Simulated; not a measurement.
**Preparing ZnO (P6_3mc) as a host crystal**

Before any defect goes in: ZnO (P6_3mc) at rest, and how it screens a charge.

Calculated with the unnamed code; plane-wave PAW DFT, HSE06; relaxation of the host's cell and atoms, in the first sound run; inputs show where later runs differ.

### Step 1. Starting point

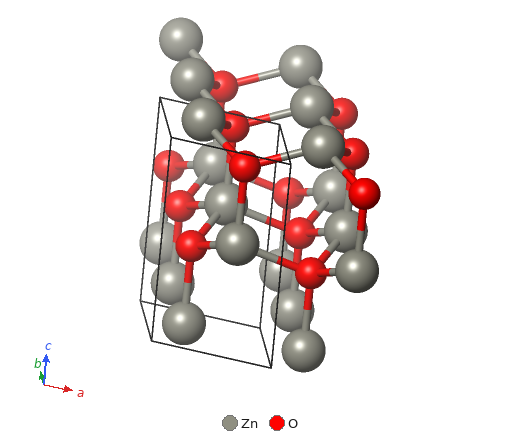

The starting structure, seen slightly off an axis (zinc grey, oxygen red). 2×3×1 cells are drawn. Some periodic images of atoms are drawn too.

### Step 2. Host cell relaxation

Lattice and positions are set free, within the symmetry that the program keeps.

Contents of cell/input.yaml:

```yaml
crystal:
  lattice:
    - [3.237351, 0.0, 0.0]
    - [-1.6186755, 2.8036282, 0.0]
    - [0.0, 0.0, 5.2220613]
  atoms:
    - { symbol: Zn, position: [0.66666667, 0.33333333, 0.5005917] }
    - { symbol: Zn, position: [0.33333333, 0.66666667, 0.0005917] }
    - { symbol: O, position: [0.66666667, 0.33333333, 0.8797183] }
    - { symbol: O, position: [0.33333333, 0.66666667, 0.3797183] }
basis:
  ecutwfc: 420
  xc_grid: 2
hamiltonian:
  xc: hse06
kpoints:
  mp_grid: { grid: [7, 7, 4] }
scf:
  occupations: { method: fixed }
  max_iter: 100
relax:
  f_tol: 0.005
  max_steps: 60
  cell: {}
output:
  forces: true
  stress: true
checkpoint:
  write: "../cell.run"
  compress: false
  write_wavefunctions: false
  write_every: 100000
```

Command:

```
dft run input.yaml --threads 10 --pin off --max-ram 65945MiB --backend cpu --events-out ev --progress --plain --runs-dir out
```

Numbers of over 12 decimals in the logs are rounded to 6 here.

Output:

```text
[... repeated set-up lines and file paths are left out, and long positions are rounded to six places ...]
Engine: dft, x86_64-unknown-linux-gnu
Pseudopotentials: kind: paw
Pseudopotential: Zn, paw, valence charge 12, recommended cutoff 420 eV (normal), Zn.paw
Pseudopotential: O, paw, valence charge 6, recommended cutoff 420 eV (normal), O.paw
Functional definition: HSE06
  parameter a = 0.25
  parameter omega = 0.11/bohr
  exchange = pbe_x - a*pbe_x_sr(omega) + a*exact_x_sr(omega)
  correlation = pbe_c
davidson cushion auto → on  (no smearing: the cushion is to keep the highest requested band from converging to the state above it; pin scf.eigensolver.cushion to override)
Crystal: 4 atoms, lattice volume = 47.397 Å³
Basis set: ecut = 420 eV, 941 PW (Γ), exchange–correlation on 48×48×72 points (8 copies of the dense FFT grid, shifted against one another)
Bands: 22, of which v1, the nominal top of the filled ones, is band 18 counted from 1 (17 counted from 0)
Symmetry: 12 space group operations
Space group: P63mc (ITA 186), of the structure as read, at distance tolerance 3.6e-5 Å
k-points: 24 of 196 (time reversal used)
Non-local potential: Zn, projectors of the file, l = 0: 2, l = 1: 2, l = 2: 3, l = 3: 1
Non-local potential: O, projectors of the file, l = 0: 2, l = 1: 2, l = 2: 1
PAW form: soft (Blöchl's): semilocal exchange-correlation on the pseudo side does not see the compensation charge
PAW frozen core: Zn, regenerated for the run's functional, and the local potential with it (the file was generated under x = pbe(κ = 0.804, μ = 0.219515), c = pbe(β = 0.066725))
PAW frozen core: O, regenerated for the run's functional, and the local potential with it (the file was generated under x = pbe(κ = 0.804, μ = 0.219515), c = pbe(β = 0.066725))
PAW one-centre angular grid: Zn, 590 points (default); XC on 64 Gauss nodes
PAW one-centre angular grid: O, 110 points (default); XC on 96 Gauss nodes
Initial density: superposition of atomic densities (neutral atoms: chi_scale 0, normalization atom), corrected by the library's trained network
Initial wavefunctions: pseudopotential atomic-orbital guess
Functional: x = pbe(κ = 0.804, μ = 0.219515), c = pbe(β = 0.066725), warm-up for x = pbe(κ = 0.804, μ = 0.219515) + 0.25 (exact − pbe) at short range (hse, ω = 0.207870 Å⁻¹), c = pbe(β = 0.066725); [...]
SCF iter   1: F=—  HF=-7773.671576 eV  |F-HF|=—  |Δ(HF+E_count)|=         —  Δρ=2.27e-3  dr2=1.29e-3  ethr=1.77e-3  ⟨swp⟩=8.5  Hψ=2608  notcnv=0
preconditioner: auto → none  [insulator: Δε(μ)=0.822 eV  Ē_g=12.758 eV  n_scr=22 (ndim 8)  ℏωp=32.4 eV  f_vac=0.034]
SCF iter   2: F=—  HF=-7773.671977 eV  |F-HF|=—  |Δ(HF+E_count)|=   4.01e-4  Δρ=1.36e-3  dr2=4.90e-4  ethr=3.58e-6  ⟨swp⟩=4.2  Hψ=2173  notcnv=0  defer=1
iter 3 solved again at ethr=3.57e-8 eV; its pass at ethr=1.36e-6 eV (dr2=1.29e-5 eV) is discarded
SCF iter   3: F=—  HF=-7773.671774 eV  |F-HF|=—  |Δ(HF+E_count)|=   2.03e-4  Δρ=2.96e-4  dr2=1.30e-5  ethr=3.57e-8  ⟨swp⟩=2.5  Hψ=2837  notcnv=0
SCF iter   4: F=—  HF=-7773.671826 eV  |F-HF|=—  |Δ(HF+E_count)|=   5.20e-5  Δρ=1.52e-4  dr2=3.31e-6  ethr=3.57e-8  ⟨swp⟩=3.0  Hψ=1459  notcnv=0
SCF iter   5: F=—  HF=-7773.671846 eV  |F-HF|=—  |Δ(HF+E_count)|=   1.94e-5  Δρ=1.63e-5  dr2=8.24e-8  ethr=9.18e-9  ⟨swp⟩=4.0  Hψ=1718  notcnv=0
SCF iter   6: F=—  HF=-7773.671846 eV  |F-HF|=—  |Δ(HF+E_count)|=   2.94e-9  Δρ=6.50e-6  dr2=7.99e-9  ethr=2.29e-10  ⟨swp⟩=3.1  Hψ=1630  notcnv=0
SCF iter   7: F=—  HF=-7773.671846 eV  |F-HF|=—  |Δ(HF+E_count)|=   4.82e-8  Δρ=1.07e-6  dr2=3.03e-10  ethr=2.22e-11  ⟨swp⟩=4.0  Hψ=1720  notcnv=0
SCF iter   8: F=-7773.671846 eV  HF=-7773.671846 eV  |F-HF|=3.64e-12  |Δ(HF+E_count)|=  2.66e-10  Δρ=2.76e-7  dr2=1.71e-11  ethr=1.00e-12  ⟨swp⟩=3.7  Hψ=1479  notcnv=0
SCF 1 converged in 8 iterations: F = -7773.671846 eV  dr2 = 1.71e-11
  greatest PAW one-centre occupation: 0.987 electrons in one spin orbital (limit 2), on the Zn atom at site 0 (counted from 0), in its partial waves of l = 2
Initial density: handed on by an earlier stage of this run
Initial wavefunctions: those handed on with the density
Functional: x = pbe(κ = 0.804, μ = 0.219515) + 0.25 (exact − pbe) at short range (hse, ω = 0.207870 Å⁻¹), c = pbe(β = 0.066725); HSE06 as pw.x's `hse` composes it (authors' and Libxc's form: `xc: wpbeh`)
Exchange kernel: α = 0.2500, screened, ω = 0.2079 Å⁻¹, Wigner–Seitz truncation, v(0) = 1046.2653 eV·Å³, q-mesh 7×7×4, nearest image of the exchange supercell L = 20.89 Å, pair-density grid 18×18×30, without the augmentation charges, whose exchange is taken in [...]
Frozen-core exchange: fock
iter 1 solved again at ethr=3.86e-4 eV; its pass at ethr=1.00e-1 eV (dr2=1.39e-1 eV) is discarded
SCF iter   1: F=—  HF=-7773.456233 eV  |F-HF|=—  |Δ(HF+E_count)|=         —  Δρ=2.65e-2  dr2=1.82e-1  ethr=3.86e-4  ⟨swp⟩=4.0  Hψ=2715  notcnv=0
SCF iter   2: F=—  HF=-7773.399054 eV  |F-HF|=—  |Δ(HF+E_count)|=   5.72e-2  Δρ=4.65e-3  dr2=7.16e-3  ethr=3.86e-4  ⟨swp⟩=4.0  Hψ=1647  notcnv=0
SCF iter   3: F=—  HF=-7773.414936 eV  |F-HF|=—  |Δ(HF+E_count)|=   1.59e-2  Δρ=5.91e-3  dr2=8.12e-3  ethr=1.26e-5  ⟨swp⟩=4.0  Hψ=2054  notcnv=0
SCF iter   4: F=—  HF=-7773.413594 eV  |F-HF|=—  |Δ(HF+E_count)|=   1.34e-3  Δρ=2.40e-3  dr2=1.75e-3  ethr=1.26e-5  ⟨swp⟩=2.0  Hψ=1176  notcnv=0
SCF iter   5: F=—  HF=-7773.413566 eV  |F-HF|=—  |Δ(HF+E_count)|=   2.75e-5  Δρ=7.43e-4  dr2=2.84e-4  ethr=3.07e-6  ⟨swp⟩=3.0  Hψ=1461  notcnv=0
SCF iter   6: F=—  HF=-7773.414831 eV  |F-HF|=—  |Δ(HF+E_count)|=   1.26e-3  Δρ=6.97e-4  dr2=1.31e-4  ethr=4.88e-7  ⟨swp⟩=4.0  Hψ=2020  notcnv=0
SCF iter   7: F=-7773.414749 eV  HF=-7773.414751 eV  |F-HF|=1.49e-6  |Δ(HF+E_count)|=   7.99e-5  Δρ=6.29e-5  dr2=4.25e-6  ethr=3.54e-7  ⟨swp⟩=3.5  Hψ=1604  notcnv=0
SCF 2 stopped early in 7 iterations: F = -7773.414749 eV  dr2 = 4.25e-6
  Residual-converged pass: ⟨swp⟩=3.8  Hψ=1537  notcnv=0  max |occ|·‖R‖ = 6.7e-6 eV (tolerance 6.7e-6 eV)  dr2=4.24e-6  dr2_onsite=4.39e-7  max |Δocc| = 0.0e0
hybrid outer 1: dexx = +2.468e-2 eV, tail = 9.51e-5 eV
SCF iter   1: F=—  HF=-7773.413461 eV  |F-HF|=—  |Δ(HF+E_count)|=         —  Δρ=1.12e-4  dr2=5.16e-6  ethr=1.32e-6  ⟨swp⟩=3.1  Hψ=1252  notcnv=0
SCF iter   2: F=—  HF=-7773.413463 eV  |F-HF|=—  |Δ(HF+E_count)|=   1.97e-6  Δρ=2.25e-5  dr2=3.34e-7  ethr=1.35e-8  ⟨swp⟩=4.0  Hψ=2006  notcnv=0
SCF iter   3: F=—  HF=-7773.413465 eV  |F-HF|=—  |Δ(HF+E_count)|=   1.45e-6  Δρ=1.67e-5  dr2=1.09e-7  ethr=4.75e-10  ⟨swp⟩=4.2  Hψ=1773  notcnv=0  defer=2
SCF iter   4: F=—  HF=-7773.413465 eV  |F-HF|=—  |Δ(HF+E_count)|=   2.34e-8  Δρ=3.36e-6  dr2=7.35e-9  ethr=2.74e-10  ⟨swp⟩=3.0  Hψ=1428  notcnv=0
[...]
SCF iter   2: F=—  HF=-7773.413464 eV  |F-HF|=—  |Δ(HF+E_count)|=   1.15e-9  Δρ=9.98e-7  dr2=2.74e-10  ethr=7.36e-12  ⟨swp⟩=3.3  Hψ=1642  notcnv=0
SCF iter   3: F=—  HF=-7773.413464 eV  |F-HF|=—  |Δ(HF+E_count)|=  3.97e-10  Δρ=4.66e-7  dr2=5.45e-11  ethr=1.00e-12  ⟨swp⟩=4.5  Hψ=1489  notcnv=0
SCF iter   4: F=-7773.413464 eV  HF=-7773.413464 eV  |F-HF|=1.82e-12  |Δ(HF+E_count)|=  1.27e-11  Δρ=3.83e-8  dr2=1.07e-12  ethr=1.00e-12  ⟨swp⟩=2.0  Hψ=1176  notcnv=0
SCF 4 converged in 4 iterations: F = -7773.413464 eV  dr2 = 1.07e-12
  Residual-converged pass: ⟨swp⟩=3.3  Hψ=1527  notcnv=0  max |occ|·‖R‖ = 1.3e-7 eV (tolerance 1.3e-7 eV)  dr2=2.07e-12  dr2_onsite=1.58e-12  max |Δocc| = 0.0e0
hybrid outer 3: dexx = +4.815e-10 eV, tail = 1.16e-11 eV, Δε = 1.04e-4 eV (about 3.34e-6 eV left of the loop's levels), ΔF = 3.40e-5 eV/Å (tail 9.90e-6)
relax step   1: F+E_penalty+E_count = -7773.41346446 eV  Δ(F+E_penalty+E_count) = +0.000e0 eV  max|allowed force component| = 1.463e-2 eV/Å  Δτ_max = 0.0000 Å  P = +1.157 GPa  Ω = 47.397 Å³  (25 SCF iters, accepted)
[... the SCF cycles and remarks between the steps are left out from here to the last step ...]
relax step   2: F+E_penalty+E_count = -7773.41384311 eV  Δ(F+E_penalty+E_count) = -3.786e-4 eV  max|allowed force component| = 1.507e-2 eV/Å  Δτ_max = 0.0010 Å  P = +0.532 GPa  Ω = 47.589 Å³  energy of the carried Pulay correction = -7.472e-4 eV  (15 SCF iters, accepted)
relax step   3: F+E_penalty+E_count = -7773.41353374 eV  Δ(F+E_penalty+E_count) = +3.094e-4 eV  max|allowed force component| = 1.052e-2 eV/Å  Δτ_max = 0.0014 Å  P = -0.012 GPa  Ω = 47.759 Å³  energy of the carried Pulay correction = -1.407e-3 eV  (15 SCF iters, accepted)
relax step   4: F+E_penalty+E_count = -7773.41356954 eV  Δ(F+E_penalty+E_count) = -3.580e-5 eV  max|allowed force component| = 2.325e-4 eV/Å  Δτ_max = 0.0011 Å  P = -0.001 GPa  Ω = 47.755 Å³  energy of the carried Pulay correction = -1.392e-3 eV  (15 SCF iters, accepted)
relax step   5: F+E_penalty+E_count = -7773.41520948 eV  Δ(F+E_penalty+E_count) = -1.640e-3 eV  max|allowed force component| = 4.532e-5 eV/Å  Δτ_max = 0.0000 Å  P = +0.041 GPa  Ω = 47.755 Å³  stress off target by 5.19e-2 GPa  SCF on the basis re-selected at this cell (its energy is not comparable with the rows above)  (9 SCF iters)
relax step   6: F+E_penalty+E_count = -7773.41516230 eV  Δ(F+E_penalty+E_count) = +4.718e-5 eV  max|allowed force component| = 1.380e-4 eV/Å  Δτ_max = 0.0002 Å  P = +0.000 GPa  Ω = 47.768 Å³  energy of the carried Pulay correction = -4.970e-5 eV  (10 SCF iters, accepted)
iter 1 solved again at ethr=5.01e-12 eV; its pass at ethr=1.00e-1 eV (dr2=1.80e-9 eV) is discarded
SCF iter   1: F=—  HF=-7773.415215 eV  |F-HF|=—  |Δ(HF+E_count)|=         —  Δρ=3.00e-6  dr2=6.94e-10  ethr=5.01e-12  ⟨swp⟩=14.9  Hψ=3195  notcnv=0  reapply=4
SCF iter   2: F=—  HF=-7773.415215 eV  |F-HF|=—  |Δ(HF+E_count)|=  9.54e-10  Δρ=1.79e-6  dr2=5.30e-10  ethr=1.75e-12  ⟨swp⟩=3.4  Hψ=1672  notcnv=0
SCF iter   3: F=—  HF=-7773.415215 eV  |F-HF|=—  |Δ(HF+E_count)|=  4.17e-10  Δρ=6.91e-7  dr2=1.84e-10  ethr=1.30e-12  ⟨swp⟩=3.2  Hψ=1591  notcnv=0
SCF iter   4: F=—  HF=-7773.415215 eV  |F-HF|=—  |Δ(HF+E_count)|=  2.91e-11  Δρ=1.23e-7  dr2=4.06e-11  ethr=1.00e-12  ⟨swp⟩=3.0  Hψ=1260  notcnv=0
SCF iter   5: F=-7773.415215 eV  HF=-7773.415215 eV  |F-HF|=9.09e-13  |Δ(HF+E_count)|=   4.05e-9  Δρ=1.56e-7  dr2=4.04e-12  ethr=1.00e-12  ⟨swp⟩=10.5  Hψ=1670  notcnv=0
SCF 18 converged in 5 iterations: F = -7773.415215 eV  dr2 = 4.04e-12
  Residual-converged pass: ⟨swp⟩=3.0  Hψ=1425  notcnv=0  max |occ|·‖R‖ = 1.1e-7 eV (tolerance 1.3e-7 eV)  dr2=4.23e-12  dr2_onsite=5.28e-12  max |Δocc| = 0.0e0
hybrid outer 1: dexx = +1.837e-8 eV, tail = 9.57e-11 eV
SCF iter   1: F=—  HF=-7773.415215 eV  |F-HF|=—  |Δ(HF+E_count)|=         —  Δρ=1.29e-7  dr2=2.04e-12  ethr=1.33e-12  ⟨swp⟩=10.4  Hψ=1645  notcnv=0
SCF iter   2: F=-7773.415215 eV  HF=-7773.415215 eV  |F-HF|=1.82e-12  |Δ(HF+E_count)|=  5.46e-12  Δρ=3.31e-8  dr2=2.25e-13  ethr=1.00e-12  ⟨swp⟩=2.0  Hψ=1176  notcnv=0
SCF 19 converged in 2 iterations: F = -7773.415215 eV  dr2 = 2.25e-13
  Residual-converged pass: ⟨swp⟩=3.0  Hψ=1381  notcnv=0  max |occ|·‖R‖ = 1.1e-7 eV (tolerance 1.3e-7 eV)  dr2=2.40e-13  dr2_onsite=1.13e-13  max |Δocc| = 0.0e0
hybrid outer 2: dexx = +1.165e-12 eV, tail = 7.65e-13 eV, Δε = 2.79e-6 eV (about 2.82e-7 eV left of the loop's levels), ΔF = 8.47e-7 eV/Å (tail 1.77e-5)
relax step   7: F+E_penalty+E_count = -7773.41521490 eV  Δ(F+E_penalty+E_count) = -5.260e-5 eV  max|allowed force component| = 7.416e-5 eV/Å  Δτ_max = 0.0000 Å  P = +0.001 GPa  Ω = 47.768 Å³  stress off target by 2.63e-3 GPa  SCF on the basis re-selected at this cell (its energy is not comparable with the rows above)  (7 SCF iters)
basis re-selected at this cell: Δ(F+E_penalty+E_count) = -5.260e-5 eV, ΔP = +0.001 GPa vs the last step (what re-selecting the basis moved, of the pressure what is left beyond the Pulay correction that the steps carried, after the strain that the cell walked [...]
hybrid SCF converged: 2 outer / 7 inner (+0 warm-up), last move |dexx| = 1.17e-12 eV, tail = 7.65e-13 eV
Stability not checked: this state was not tested for a lower state beside it, because the functional holds exact exchange (a hybrid, or Hartree-Fock), whose exchange loop this test does not read (fock_operator; see scf.lower_state_search)
Free energy (F): -7773.415215 eV
Harris-Foulkes:  -7773.415215 eV  (|F-HF|=1.82e-12)
Internal energy: -7773.415215 eV  (E = F + TS)
E sigma→0 (E₀):  -7773.415215 eV
Fermi energy:    5.887498 eV
--- Per-component energies (eV) ---
  E_band       = -9.702591
  E_kinetic    = 612.962067
  E_local      = -4029.543012  (includes V_loc(G=0)·N_el)
  E_nonlocal   = 1341.641595
  E_hartree    = 1666.833297
  E_xc         = -333.937525
  E_vxc        = -230.564555  (∫ρ·V_xc dr)
  E_exx        = -122.701704  (= α·E_x^exact, valence–valence)
  E_paw        = -3950.724681  (= ΣΔE_a)
  E_vpaw       = -792.466034  (= ΣTr[D̂ρ^β])
  E_aug_tail   = 0.004182  (compensation charges beyond the density's cutoff)
  E_ewald      = -2959.177447
  E_core_change = 1.228014  (= ΣΔE_core)
  E_smearing   = -0.000000  (= −TS)
  E_closure    = 0.000000  (closes the sum)
  Σ components = -7773.415215   (vs F -7773.415215, Δ=-9.09e-13)
--- Forces (eV/Å), atoms counted from 1 ---
  atom   1  Zn     0.00000000     0.00000000     0.00008250
  atom   2  Zn     0.00000000    -0.00000000     0.00008250
  atom   3  O      0.00000000    -0.00000000    -0.00006583
  atom   4  O      0.00000000     0.00000000    -0.00006583
  max |Σ_I F_I| component: 3.33e-5 eV/Å
--- Stress (GPa, compression-positive) ---
        0.002634       0.000000      -0.000000
        0.000000       0.002634      -0.000000
       -0.000000      -0.000000      -0.001843
  P = ⅓ Tr σ = 0.0011 GPa (0.011 kbar)
--- Band table (eV; the first three rows and the last of 24) ---
  k-point 0: bands = ["-13.5386", "-12.7950", "-0.7890", "-0.7890", [... 12 left out ...] "5.8875", "5.8875", "8.3966", "13.1113"]
  k-point 1: bands = ["-13.4341", "-12.9083", "-0.7883", "-0.7733", [... 12 left out ...] "5.7668", "5.7668", "9.4415", "12.5475"]
  [... further k-points left out ...]
  guard bands above this table: 2 of the run's 22 bands. The solve was not asked for them (output.publish_guard_bands: true or output.eigenvalues: true publishes all)
--- Relaxed structure (5 steps of the walk, 5 accepted, 2 SCFs on fresh bases) ---
  F+E_penalty+E_count = -7773.41521490 eV   max|allowed force component| = 7.416e-5 eV/Å   (the final SCF, on the basis selected at the relaxed cell)
  cell:  # Å, volume = 47.7679 Å³
    - [3.250042, 0.0, 0]
    - [-1.625021, 2.814619, 0]
    - [0, 0, 5.221884]
  atoms:
    - { symbol: Zn, position: [0.666667, 0.333333, 0.499893] }
    - { symbol: Zn, position: [0.333333, 0.666667, -0.000107] }
    - { symbol: O, position: [0.666667, 0.333333, 0.880417] }
    - { symbol: O, position: [0.333333, 0.666667, 0.380417] }
```

Run time: 61 s. Hardware: 10 threads of AMD EPYC 7R13 (Zen 3), shared host; peak memory 1.8 GiB.

Step by step:

```
step  energy less that of the first step (eV)  largest force component (eV/Å)  pressure (GPa)  volume (Å³)
   1                                   0.0000                          0.0146            1.16        47.40
   2                                  -0.0004                          0.0151            0.53        47.59
   3                                  -0.0001                          0.0105           -0.01        47.76
   4                                  -0.0001                          0.0002            0.00        47.75
   5                                  -0.0017                          0.0000            0.04        47.75
   6                                  -0.0017                          0.0001            0.00        47.77
  7*                                  -0.0018                          0.0001            0.00        47.77
```

Relaxation steps marked * repeat the geometry before them on a plane-wave basis chosen anew for their cell, so energy and pressure can jump there. The log counts 2 steps on a newly chosen plane-wave basis, not all of them marked here; energy and pressure can jump at such steps.

The run keeps the 12 symmetry operations that it works with, so distortions that break them were not tested.

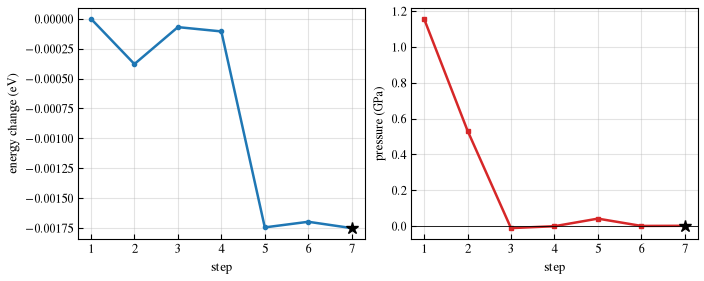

Energy and pressure along the relaxation. Stars mark steps on a basis chosen anew.

| conventional cell, symmetrised | before | after | change |
| --- | --- | --- | --- |
| a (Å) | 3.237 | 3.250 | +0.4 % |
| b (Å) | 3.237 | 3.250 | +0.4 % |
| c (Å) | 5.222 | 5.222 | -0.0 % |
| volume (Å³/atom) | 11.85 | 11.94 | +0.8 % |

Numbers from this step:

* pressure: 0.001142 GPa

The relaxation ends with a largest force component of 7.4e-5 eV/Å and a pressure of 0.00 GPa.

[end of part 1 of 5]

[Logs are printed without paths, hosts, clocks, repeated set-up lines and the standing remarks that a program may print on its own settings, such as how far it seeks lower states.]

[Hosts, paths, dates, database ids (printed as entryN), source tags and the programs' standing remarks are cut or masked in the printed files.]

[Runs of the host that timed out are not shown.]

[For some hosts the program warned that the k-mesh of the response run may be too coarse for force constants and the static dielectric constant; such warnings are not always shown.]

[The program warned that the k-mesh of a response run behind this text may be too coarse: force constants, and the static dielectric constant and all else formed from them, are not shown converged.]
